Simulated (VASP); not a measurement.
# How the atoms sit in SrBi₃

SrBi₃ in the cubic space group Pm3̄m, a = 5.141 Å. Cell and atoms were relaxed with RPBE in VASP.

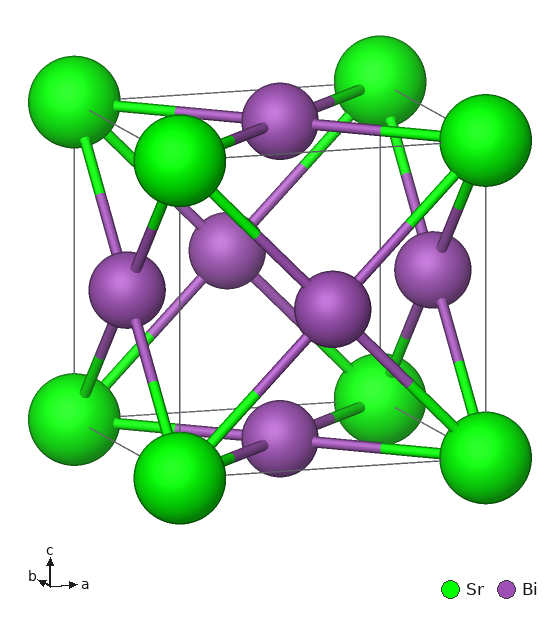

An atom on a face belongs half to this cell, one on an edge a quarter and one at a corner an eighth, since the neighbouring cells share it. That gives:

```
element        place  drawn  share of each  atoms
     Sr  at a corner      8            1/8      1
     Bi    on a face      6            1/2      3
```

So the cell holds 1 Sr and 3 Bi, which is one formula unit of SrBi₃.

Its volume is 135.91 Å³ and the atoms in it weigh 714.56 u, so the density is 714.56 × 1.6605 / 135.91 = 8.73 g/cm³.

Cost of the run (VASP, cell relaxation, RPBE, SrBi3, 4 atoms, k-mesh 8×8×8, cutoff 450 eV): 17 s of wall time on 8 MPI ranks of Intel Xeon 6975P-C (Granite Rapids), shared host.
